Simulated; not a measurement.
**Geometry relaxation, with input and output: Lu$_{2}$Cr$_{2}$C$_{3}$ (part 1 of 3)**

- system: Lu$_{2}$Cr$_{2}$C$_{3}$ (C2/m, 7 atoms in the cell)
- method: DFT r2SCAN, scalar-relativistic, plane waves, PAW, spin-polarised

The structure derives from a Materials Project entry. Figures and captions count atoms from 1; the log counts them from 0 in places.

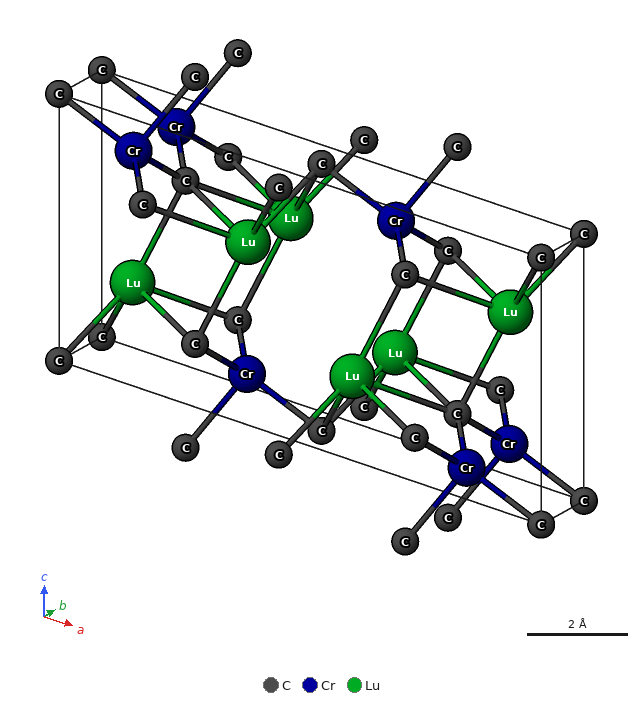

Figure 1. The starting structure (ball-and-stick view of the cell 2 times as large as that of the calculation, set on its symmetry axes, seen slightly off an axis; bonded neighbours outside the cell are drawn too). An atom can appear more than once, as a periodic image. Near neighbours in the periodic cell (some may lie outside the picture): C has 3 Cr at 1.95 to 2.00 Å and 3 Lu at 2.38 to 2.58 Å; C has 2 Cr at 1.89 Å and 4 Lu at 2.42 Å; Cr has 4 C at 1.89 to 2.00 Å; Lu has 5 C at 2.38 to 2.58 Å.

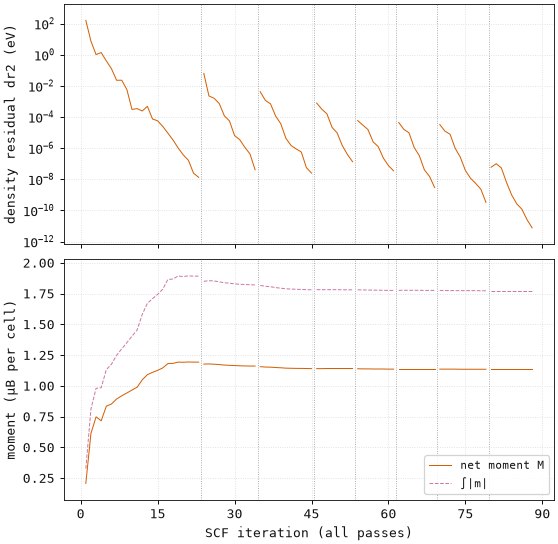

Figure 2. Convergence of the self-consistent field: density residual dr2 and magnetic moment against the SCF iteration. The dotted lines part the SCF passes of the relaxation: geometry steps, rejected trials and re-solves on a re-selected basis. The 8 passes take 8 to 23 iterations each, 88 in all. The net moment goes from 0.2 to 1.1 μB per cell.

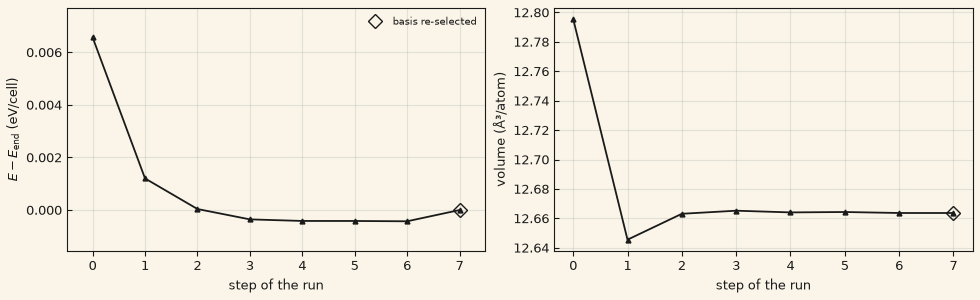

Figure 3. Progress of the relaxation, step by step (the first geometry is step 0 here and step 1 in the log). After 6 geometry steps the energy has fallen by 7.0 meV per cell of the calculation. The largest force component goes from 0.12 to 0.0027 eV/Å. The pressure goes from −1.93 to −0.01 GPa. The largest moves relative to the cell, 0.007 Å, are those of Lu6 and Lu7. By element the largest moves are Lu 0.007 Å, C 0.006 Å, Cr 0.002 Å. The volume changes by −1.0 %, with a 10.422 → 10.392 Å (−0.3 %), b 3.311 → 3.296 Å (−0.4 %), c 5.410 → 5.392 Å (−0.3 %). Among the contacts that change: C1–Cr5 2.002 → 1.988 Å, C1–Lu6 2.577 → 2.568 Å, C1–Lu7 2.375 → 2.367 Å, C1–Cr4 1.955 → 1.948 Å. The space group stays C2/m (No. 12). A last SCF at the same geometry on a re-selected plane-wave basis shifts the energy by +0.4 meV per cell of the calculation. (Atoms are counted from 1 in the order of the input.)

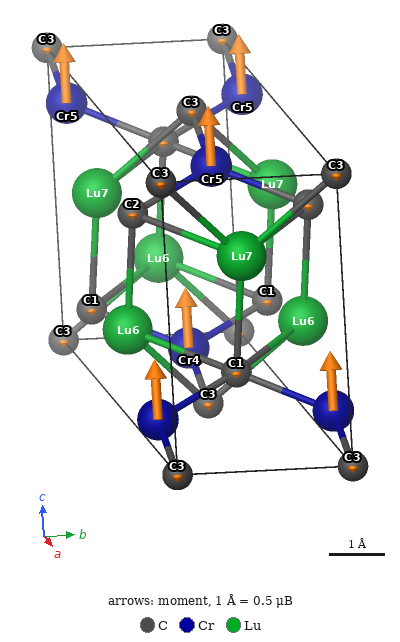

Figure 4. Magnetic moments of the sites as orange arrows (ball-and-stick view of the cell 2 times as large as that of the calculation, set on its symmetry axes, seen slightly off an axis; atoms are numbered from 1 in the order of the input); small moments hardly show. The run is collinear, so the axis drawn is arbitrary. Site moments: Cr4, Cr5 (0.56 μB); C3 (−0.07 μB); C1, C2 (−0.06 μB). They are counted near the atoms and needn't add up to the moment of the cell.

The input and output of the run follow.

### The input
```yaml
crystal:
  lattice:
    - [5.21081558, -1.65541351, 0.0]
    - [5.21081558, 1.65541351, 0.0]
    - [-1.52081417, 0.0, 5.19177233]
  atoms:
    - { symbol: C, position: [0.28203655, 0.28203655, 0.23625342] }
    - { symbol: C, position: [0.71796345, 0.71796345, 0.76374658] }
    - { symbol: C, position: [0.0, 0.0, 0.0] }
    - { symbol: Cr, position: [0.84536559, 0.84536559, 0.11828732], spin: 0.61 }
    - { symbol: Cr, position: [0.15463441, 0.15463441, 0.88171268], spin: 0.61 }
    - { symbol: Lu, position: [0.608099, 0.608099, 0.31501836] }
    - { symbol: Lu, position: [0.391901, 0.391901, 0.68498164] }
basis:
  ecutwfc: 500
kpoints:
  mp_grid: { grid: [10, 10, 6] }
hamiltonian:
  xc: r2scan
scf:
  occupations: { method: gaussian, width: 0.05 }
  lower_state_search: "off"
output:
  forces: true
  stress: true
  eigenvalues: true
  populations: true
magnetization:
  spin_polarized: true
relax:
  adjacent_minimum: "off"
  f_tol: 0.005
  max_steps: 80
  cell: { stress_tol: 0.05 }
```

Command:
```bash
dft run input.yaml --threads 8 --pin off --max-ram 14336MiB --backend cpu --events-out ev --progress --plain --runs-dir out
```

### Output
```
Lu: projections on atomic orbitals take those of the free atom [Kr 4d10] 4f14 5s2 5p6 5d1 6s2, of charge +0.00 (hamiltonian.pseudopotentials.projection_atoms); the dataset's partial waves leave at most 5.1e-5 of an orbital's norm unspanned inside its sphere
Engine: dft, x86_64-unknown-linux-gnu
Pseudopotentials: kind: paw
Pseudopotential: C, paw, valence charge 4, recommended cutoff 500 eV (meta_gga), C.paw
Pseudopotential: Cr, paw, valence charge 14, recommended cutoff 500 eV (meta_gga), Cr.paw
Pseudopotential: Lu, paw, valence charge 25, recommended cutoff 500 eV (meta_gga), Lu.paw
Functional definition: r2SCAN
  parameter k0 = 0.174
  parameter k1 = 0.065
  parameter a1 = 4.9479
  exchange = r2scan_x(k0 = k0, k1 = k1, a1 = a1)
  correlation = r2scan_c
Crystal: 7 atoms, lattice volume = 89.569 Å³
Basis set: ecut = 500 eV, 2257 PW (Γ), exchange–correlation on 160×160×160 points (64 copies of the dense FFT grid, shifted against one another)
Bands: 55, of which v1, the nominal top of the filled ones, is band 45 counted from 1 (44 counted from 0)
Symmetry: 4 space group operations
Space group: C2/m (ITA 12), of the structure as read, at distance tolerance 4.5e-5 Å
Magnetic group: BNS 12.58 (UNI 65), of the structure as read, at distance tolerance 4.5e-5 Å
k-points: 172 of 600
Non-local potential: C, projectors of the file, l = 0: 2, l = 1: 2, l = 2: 1
Non-local potential: Cr, projectors of the file, l = 0: 3, l = 1: 2, l = 2: 3, l = 3: 1
Non-local potential: Lu, projectors of the file, l = 0: 3, l = 1: 2, l = 2: 2, l = 3: 3
PAW form: soft (Blöchl's): semilocal exchange-correlation on the pseudo side does not see the compensation charge
PAW frozen core: C, regenerated for the run's functional (the file was generated under x = pbe(κ = 0.804, μ = 0.2195149727645171), c = pbe(β = 0.06672455060314922))
PAW frozen core: Cr, regenerated for the run's functional (the file was generated under x = pbe(κ = 0.804, μ = 0.2195149727645171), c = pbe(β = 0.06672455060314922))
PAW frozen core: Lu, regenerated for the run's functional (the file was generated under x = pbe(κ = 0.804, μ = 0.2195149727645171), c = pbe(β = 0.06672455060314922))
PAW one-centre angular grid: C, 302 points (default); XC on 239 of its mesh's 2573 points in the sphere
PAW one-centre angular grid: Cr, 590 points (default); XC on 160 Gauss nodes
PAW one-centre angular grid: Lu, 974 points (default); XC on 160 Gauss nodes
Initial density: superposition of atomic densities (chi_scale 0.1, normalization cell, long waves kept (reshape's long-wave potential 0.04 eV rms))
Starting moments: Σ|m| = 1.22 μB on 2 of 7 sites
Initial wavefunctions: pseudopotential atomic-orbital guess
Functional: x = r2scan, c = r2scan; τ floored in thin density (d = 2e-4 eV/Å³)
```

Timing: the r2SCAN cell relaxation behind this (7 atoms in its input) took 6.5 min on 8 threads of Intel Xeon Platinum 8488C (Sapphire Rapids), with a peak memory of 2 GiB. The host was shared, so the time is rough. The program was a development build.
